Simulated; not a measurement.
# Neighbours in EuCd₂Sb₂, shell by shell

EuCd₂Sb₂, trigonal, space group P3̄m1 (No. 164); a = 4.694 Å and c = 7.447 Å. The picture shows the structure after relaxing cell and atoms with PBEsol.

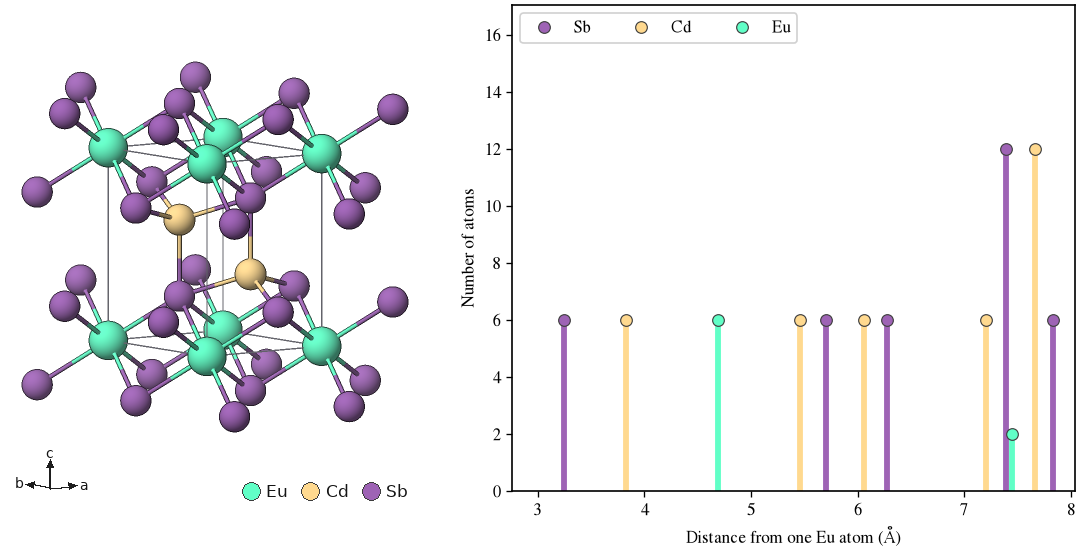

Counting outward from one Eu, the atoms come in shells: 6 Sb at 3.25 Å, 6 Cd at 3.83 Å, 6 Eu at 4.69 Å and 6 Cd at 5.46 Å. These are the distances at which a pair distribution function of the crystal peaks. The nearest other Eu atoms lie 4.69 Å away, 1.45 times as far as the first shell.

| distance (Å) | element | atoms |
| --- | --- | --- |
| 3.247 | Sb | 6 |
| 3.830 | Cd | 6 |
| 4.694 | Eu | 6 |
| 5.460 | Cd | 6 |
| 5.707 | Sb | 6 |
| 6.058 | Cd | 6 |
| 6.274 | Sb | 6 |
| 7.200 | Cd | 6 |
| 7.389 | Sb | 12 |
| 7.447 | Eu | 2 |
| 7.664 | Cd | 12 |
| 7.836 | Sb | 6 |

Run time: 3.6 min on 4 threads of Arm Neoverse V1, shared host (cell relaxation, PBEsol, spin-polarised, EuCd2Sb2, 5 atoms, k-mesh 12×12×6, cutoff 420 eV).
